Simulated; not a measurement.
## Single-point calculation of La₃Eu₅Zn₄P₈ (part 1 of 2)

- system: La₃Eu₅Zn₄P₈ (20 atoms in the cell)
- method: DFT PBE, scalar-relativistic, plane waves, PAW, spin-polarised

The structure derives from an entry of the Crystallography Open Database. It belongs to a series of runs on one base structure; here: search for the state of the open shells. Figures and captions count atoms from 1; the log counts them from 0 in places.

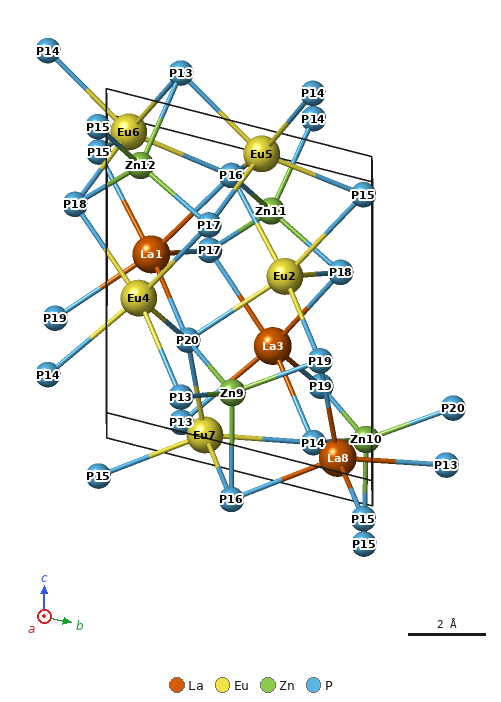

**Figure 1.** The input geometry (ball-and-stick view of the reduced cell, seen at an oblique angle; bonded neighbours outside the cell are drawn too; atoms are numbered from 1 in the order of the input). An atom can appear more than once, as a periodic image.

### Summary

| quantity | value |
| --- | --- |
| outcome | converged |
| electrons treated | 206 |
| free energy | −81923.0000 eV |
| Fermi energy | 10.696 eV |
| gap on the k-point mesh | 0.11 eV |
| net moment of the cell | 34.00 μB |
| integrated absolute moment | 35.13 μB |
| largest force (length of the vector) | 0.771 eV/Å |
| hardware | 8 threads of Intel Xeon (Sapphire Rapids), 32 GiB of memory available, shared host |
| wall time | 6.6 s (CPU time 39 s) |
| peak memory | 0.93 GiB |

### Notes

The k-point mesh is coarse (a preliminary or cheap run), so energies and forces are approximate. The electronic state found may not be the lowest one. Warnings of the run: the state was not tested for a lower one. So coarse a mesh can miss the band edges, so the true gap of this method can be much smaller, or zero.

### Input file
```yaml
crystal:
  lattice:
    - [2.0425680789, 8.3461953125, 0.0]
    - [8.1702723156, 0.0, 0.0]
    - [4.0851361578, 0.0, -6.9413852854]
  atoms:
    - { symbol: La, position: [0.4086461415, 0.1673049572, 0.9647509461] }
    - { symbol: Eu, position: [0.4097217628, 0.6719454987, 0.9583063834], spin: 6.0 }
    - { symbol: La, position: [0.5915060166, 0.6246238469, 0.4578366545] }
    - { symbol: Eu, position: [0.58836239, 0.1215349293, 0.460041946], spin: 6.0 }
    - { symbol: Eu, position: [0.0692558852, 0.5849706721, 0.296105041], spin: 6.0 }
    - { symbol: Eu, position: [0.0682371776, 0.0830281778, 0.3031292681], spin: 6.0 }
    - { symbol: Eu, position: [0.9264804133, 0.3695536893, 0.8012666448], spin: 6.0 }
    - { symbol: La, position: [0.9309946756, 0.8712042642, 0.7966249222] }
    - { symbol: Zn, position: [0.8094849886, 0.4729076758, 0.148232206] }
    - { symbol: Zn, position: [0.8092679375, 0.9766602301, 0.1460536838] }
    - { symbol: Zn, position: [0.1911627814, 0.6193411374, 0.6582602692] }
    - { symbol: Zn, position: [0.1932321761, 0.1284839102, 0.6532117478] }
    - { symbol: P, position: [0.8764425345, 0.2799755369, 0.5061098229] }
    - { symbol: P, position: [0.8736208218, 0.7781298973, 0.5084455914] }
    - { symbol: P, position: [0.1217201744, 0.9681081082, -0.000434572] }
    - { symbol: P, position: [0.1280721617, 0.4698517542, 0.0025520873] }
    - { symbol: P, position: [0.3364041708, 0.3860755052, 0.5704524939] }
    - { symbol: P, position: [0.3390248017, 0.8809330649, 0.5679913995] }
    - { symbol: P, position: [0.6610983564, 0.8047463781, 0.0653751849] }
    - { symbol: P, position: [0.6631006083, 0.3048304055, 0.0688487045] }
basis:
  ecutwfc: 420
kpoints:
  mp_grid: { grid: [1, 1, 1], shift: [0.0, 0.0, 0.0] }
hamiltonian:
  xc: pbe
scf:
  occupations: { method: gaussian, width: 0.05 }
output:
  forces: true
  stress: true
  eigenvalues: true
  populations: true
magnetization:
  spin_polarized: true
```

Run as:
```bash
dft run input.yaml --threads 8 --pin off --max-ram 14336MiB --backend cpu --events-out ev --progress --plain --runs-dir out
```

### Log
```
Warning: where an SCF of this run starts from atoms to list the orders of its open shells, Eu (sites 1, 3, 4, 5, 6, from 0) starts with 6.32 μB on its 4f shell, in the place of the 6.00 μB that the deck gives it: an open f shell starts with all that it can hold by Hund's first rule. To start from spheres of the given moment, type scf.initial_density.shell_occupations: []
La: projections on atomic orbitals take those of the free atom [Kr 4d10] 4f0 5s2 5p6 5d1 6s2, of charge +0.00 (hamiltonian.pseudopotentials.projection_atoms); the dataset's partial waves leave at most 1.9e-5 of an orbital's norm unspanned inside its sphere
Eu: projections on atomic orbitals take those of the free atom [Kr 4d10] 4f7 5s2 5p6 5d0 6s2, of charge +0.00 (hamiltonian.pseudopotentials.projection_atoms); the dataset's partial waves leave at most 1.0e-3 of an orbital's norm unspanned inside its sphere
Engine: dft, x86_64-unknown-linux-gnu
Pseudopotentials: kind: paw
Pseudopotential: La, paw, valence charge 11, recommended cutoff 420 eV (normal), La.paw
Pseudopotential: Eu, paw, valence charge 17, recommended cutoff 420 eV (normal), Eu.paw
Pseudopotential: Zn, paw, valence charge 12, recommended cutoff 420 eV (normal), Zn.paw
Pseudopotential: P, paw, valence charge 5, recommended cutoff 420 eV (normal), P.paw
Functional definition: PBE
  parameter kappa = 0.804
  parameter beta = 0.06672455060314922
  exchange = pbe_x(kappa = kappa, mu = beta*pi^2/3)
  correlation = pbe_c(beta = beta)
Crystal: 20 atoms, lattice volume = 473.338 Å³
Basis set: ecut = 420 eV, 9263 PW (Γ), exchange–correlation on 120×120×108 points (8 copies of the dense FFT grid, shifted against one another)
Bands: 142, of which v1, the nominal top of the filled ones, is band 103 counted from 1 (102 counted from 0)
Symmetry: 1 space group operations
Space group: P1 (ITA 1), of the structure as read, at distance tolerance 7.8e-5 Å
Magnetic group: BNS 1.1 (UNI 1), of the structure as read, at distance tolerance 7.8e-5 Å
k-points: 1
Non-local potential: La, projectors of the file, l = 0: 3, l = 1: 2, l = 2: 2, l = 3: 3
Non-local potential: Eu, projectors of the file, l = 0: 3, l = 1: 2, l = 2: 2, l = 3: 3
Non-local potential: Zn, projectors of the file, l = 0: 2, l = 1: 2, l = 2: 3, l = 3: 1
Non-local potential: P, projectors of the file, l = 0: 2, l = 1: 2, l = 2: 2
PAW form: soft (Blöchl's): semilocal exchange-correlation on the pseudo side does not see the compensation charge
PAW one-centre angular grid: La, 590 points (default); XC on 64 Gauss nodes
PAW one-centre angular grid: Eu, 590 points (default); XC on 64 Gauss nodes
PAW one-centre angular grid: Zn, 590 points (default); XC on 64 Gauss nodes
PAW one-centre angular grid: P, 110 points (default); XC on 64 Gauss nodes
Initial density: superposition of atomic densities (chi_scale 0.1, normalization cell, long waves kept (reshape's long-wave potential 0.10 eV rms))
Starting moments: Σ|m| = 30 μB on 5 of 20 sites
Initial wavefunctions: pseudopotential atomic-orbital guess
Functional: x = pbe(κ = 0.804, μ = 0.2195149727645171), c = pbe(β = 0.06672455060314922)
SCF iter   1: F=—  HF=-81931.671570 eV  |F-HF|=—  |Δ(HF+E_count)|=         —  Δρ=4.21e-2 (↑4.13e-2 ↓4.21e-2)  dr2=6.58e1  dr2_m=5.95e-1  M=32.339 μB ∫|m|=32.992 μB  β_m=0.30  ethr=3.10e-3  ⟨swp⟩=10.0  Hψ=1441  notcnv=0
Mixer restart at iter 1: flushing history
preconditioner: auto → Kerker (q_TF=auto, 2.375 Å⁻¹)  [metal: Δε(μ)=0.029 eV  Ē_g=8.698 eV  σ=0.050 eV  W_gap=0.31  n_scr=98 (ndim 8)  ℏωp=23.5 eV  f_vac=0.000  D(μ)=58.44/eV (n_scr^D=836)]
spin=Collinear: Kerker preconditioning applied to the charge; magnetization (m = ρ↑ − ρ↓) channel mixes plain (no charge-response kernel on spin).
SCF iter   2: F=—  HF=-81924.592145 eV  |F-HF|=—  |Δ(HF+E_count)|=    7.08e0  Δρ=1.96e-2 (↑1.90e-2 ↓1.96e-2)  dr2=1.68e1  dr2_m=4.95e-1  M=33.400 μB ∫|m|=33.673 μB  β_m=0.35  ethr=3.10e-3  ⟨swp⟩=5.0  Hψ=626  notcnv=0  defer=31
SCF iter   3: F=—  HF=-81922.507756 eV  |F-HF|=—  |Δ(HF+E_count)|=    2.08e0  Δρ=1.41e-2 (↑1.41e-2 ↓1.30e-2)  dr2=7.22e0  dr2_m=2.70e-1  M=33.997 μB ∫|m|=34.315 μB  β_m=0.47  ethr=3.10e-3  ⟨swp⟩=4.0  Hψ=531  notcnv=0  defer=31
SCF iter   4: F=—  HF=-81922.111690 eV  |F-HF|=—  |Δ(HF+E_count)|=   3.96e-1  Δρ=7.39e-3 (↑7.39e-3 ↓4.20e-3)  dr2=7.11e-1  dr2_m=4.39e-2  M=34.000 μB ∫|m|=34.720 μB  β_m=0.63  ethr=3.10e-3  ⟨swp⟩=4.0  Hψ=523  notcnv=0  defer=31
SCF iter   5: F=—  HF=-81922.632001 eV  |F-HF|=—  |Δ(HF+E_count)|=   5.20e-1  Δρ=6.36e-3 (↑6.36e-3 ↓1.84e-3)  dr2=4.35e-1  dr2_m=3.29e-2  M=34.000 μB ∫|m|=34.922 μB  β_m=0.82  ethr=3.45e-4  ⟨swp⟩=4.0  Hψ=587  notcnv=0  defer=33
SCF iter   6: F=—  HF=-81923.026289 eV  |F-HF|=—  |Δ(HF+E_count)|=   3.94e-1  Δρ=2.54e-3 (↑2.54e-3 ↓1.85e-3)  dr2=1.36e-1  dr2_m=5.63e-3  M=34.000 μB ∫|m|=35.103 μB  β_m=0.77  ethr=2.11e-4  ⟨swp⟩=5.5  Hψ=684  notcnv=0  defer=33
SCF iter   7: F=—  HF=-81923.001579 eV  |F-HF|=—  |Δ(HF+E_count)|=   2.47e-2  Δρ=2.10e-3 (↑2.10e-3 ↓8.83e-4)  dr2=6.73e-2  dr2_m=4.15e-3  M=34.000 μB ∫|m|=35.105 μB  β_m=0.72  ethr=6.58e-5  ⟨swp⟩=3.0  Hψ=569  notcnv=0  defer=33
SCF iter   8: F=—  HF=-81922.999300 eV  |F-HF|=—  |Δ(HF+E_count)|=   2.28e-3  Δρ=9.29e-4 (↑9.29e-4 ↓5.27e-4)  dr2=1.36e-2  dr2_m=6.18e-4  M=34.000 μB ∫|m|=35.114 μB  β_m=0.70  ethr=3.27e-5  ⟨swp⟩=3.0  Hψ=612  notcnv=0  defer=33
SCF iter   9: F=—  HF=-81922.999114 eV  |F-HF|=—  |Δ(HF+E_count)|=   1.87e-4  Δρ=3.27e-4 (↑3.27e-4 ↓2.78e-4)  dr2=3.31e-3  dr2_m=4.64e-5  M=34.000 μB ∫|m|=35.115 μB  β_m=0.85  ethr=6.58e-6  ⟨swp⟩=2.5  Hψ=490  notcnv=0  defer=33
SCF iter  10: F=—  HF=-81922.999717 eV  |F-HF|=—  |Δ(HF+E_count)|=   6.03e-4  Δρ=2.84e-4 (↑2.84e-4 ↓2.21e-4)  dr2=1.13e-3  dr2_m=3.16e-5  M=34.000 μB ∫|m|=35.119 μB  β_m=0.71  ethr=1.61e-6  ⟨swp⟩=2.0  Hψ=410  notcnv=0  defer=33
SCF iter  11: F=—  HF=-81922.999508 eV  |F-HF|=—  |Δ(HF+E_count)|=   2.08e-4  Δρ=1.32e-4 (↑1.32e-4 ↓8.53e-5)  dr2=3.56e-4  dr2_m=1.15e-5  M=34.000 μB ∫|m|=35.119 μB  β_m=0.73  ethr=5.49e-7  ⟨swp⟩=2.0  Hψ=422  notcnv=0  defer=33
SCF iter  12: F=—  HF=-81922.999574 eV  |F-HF|=—  |Δ(HF+E_count)|=   6.51e-5  Δρ=4.31e-5 (↑4.31e-5 ↓3.63e-5)  dr2=9.29e-5  dr2_m=7.32e-7  M=34.000 μB ∫|m|=35.118 μB  β_m=0.86  ethr=1.73e-7  ⟨swp⟩=2.0  Hψ=474  notcnv=0  defer=33
SCF iter  13: F=—  HF=-81923.000017 eV  |F-HF|=—  |Δ(HF+E_count)|=   4.43e-4  Δρ=3.27e-5 (↑3.27e-5 ↓2.49e-5)  dr2=1.33e-5  dr2_m=5.33e-7  M=34.000 μB ∫|m|=35.116 μB  β_m=0.84  ethr=4.51e-8  ⟨swp⟩=3.0  Hψ=517  notcnv=0  defer=33
SCF iter  14: F=—  HF=-81923.000017 eV  |F-HF|=—  |Δ(HF+E_count)|=   3.88e-7  Δρ=2.27e-5 (↑2.27e-5 ↓1.13e-5)  dr2=4.96e-6  dr2_m=4.09e-7  M=34.000 μB ∫|m|=35.116 μB  β_m=0.72  ethr=6.48e-9  ⟨swp⟩=3.0  Hψ=551  notcnv=0  defer=33
SCF iter  15: F=—  HF=-81923.000017 eV  |F-HF|=—  |Δ(HF+E_count)|=   6.98e-8  Δρ=1.65e-5 (↑1.65e-5 ↓8.75e-6)  dr2=2.19e-6  dr2_m=1.90e-7  M=34.000 μB ∫|m|=35.117 μB  β_m=0.63  ethr=2.41e-9  ⟨swp⟩=2.5  Hψ=492  notcnv=0  defer=33
SCF iter  16: F=—  HF=-81923.000018 eV  |F-HF|=—  |Δ(HF+E_count)|=   3.71e-7  Δρ=6.57e-6 (↑6.57e-6 ↓2.52e-6)  dr2=4.94e-7  dr2_m=3.71e-8  M=34.000 μB ∫|m|=35.117 μB  β_m=0.78  ethr=1.06e-9  ⟨swp⟩=2.0  Hψ=490  notcnv=0  defer=33
SCF iter  17: F=—  HF=-81923.000018 eV  |F-HF|=—  |Δ(HF+E_count)|=   2.05e-7  Δρ=4.97e-6 (↑4.97e-6 ↓1.21e-6)  dr2=2.00e-7  dr2_m=2.38e-8  M=34.000 μB ∫|m|=35.117 μB  β_m=0.70  ethr=2.40e-10  ⟨swp⟩=3.0  Hψ=527  notcnv=0  defer=33
SCF iter  18: F=—  HF=-81923.000018 eV  |F-HF|=—  |Δ(HF+E_count)|=   5.93e-8  Δρ=1.56e-6 (↑1.56e-6 ↓8.93e-7)  dr2=5.48e-8  dr2_m=1.68e-9  M=34.000 μB ∫|m|=35.117 μB  β_m=0.74  ethr=9.69e-11  ⟨swp⟩=2.0  Hψ=489  notcnv=0  defer=33
SCF iter  19: F=—  HF=-81923.000018 eV  |F-HF|=—  |Δ(HF+E_count)|=   1.29e-8  Δρ=4.25e-6 (↑4.25e-6 ↓5.76e-7)  dr2=1.21e-7  dr2_m=1.87e-8  M=34.000 μB ∫|m|=35.117 μB  β_m=0.75  ethr=2.66e-11  ⟨swp⟩=2.0  Hψ=491  notcnv=0  defer=33
SCF iter  20: F=-81923.000018 eV  HF=-81923.000018 eV  |F-HF|=1.09e-8  |Δ(HF+E_count)|=   5.95e-9  Δρ=1.13e-6 (↑1.13e-6 ↓3.23e-7)  dr2=1.11e-8  dr2_m=1.23e-9  M=34.000 μB ∫|m|=35.117 μB  ethr=2.66e-11  ⟨swp⟩=22.0  Hψ=1993  notcnv=0
SCF 1 converged in 20 iterations: F = -81923.000018 eV  dr2 = 1.11e-8
  greatest PAW one-centre occupation: 1.000 electrons in one spin orbital (limit 2), on the Eu atom at site 5 (counted from 0), in its partial waves of l = 0
```

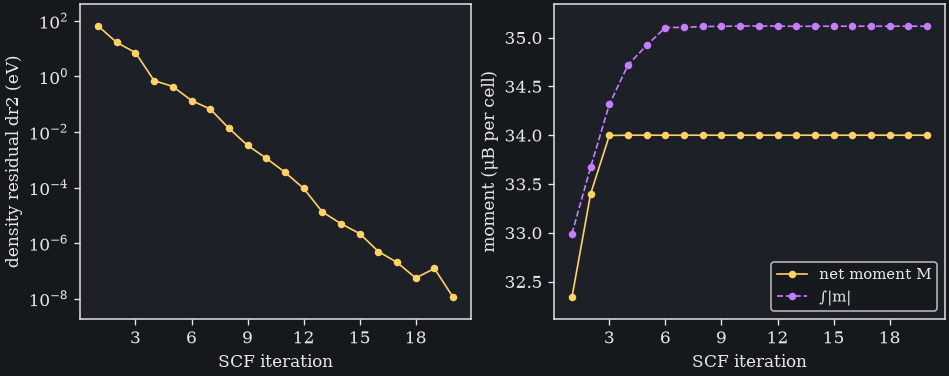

**Figure 2.** Convergence of the self-consistent field: density residual dr2 and magnetic moment against the SCF iteration. The residual comes down, with one marked jump up, by a factor of about 2, at step 19. The net moment goes from 32.3 to 34.0 μB per cell.
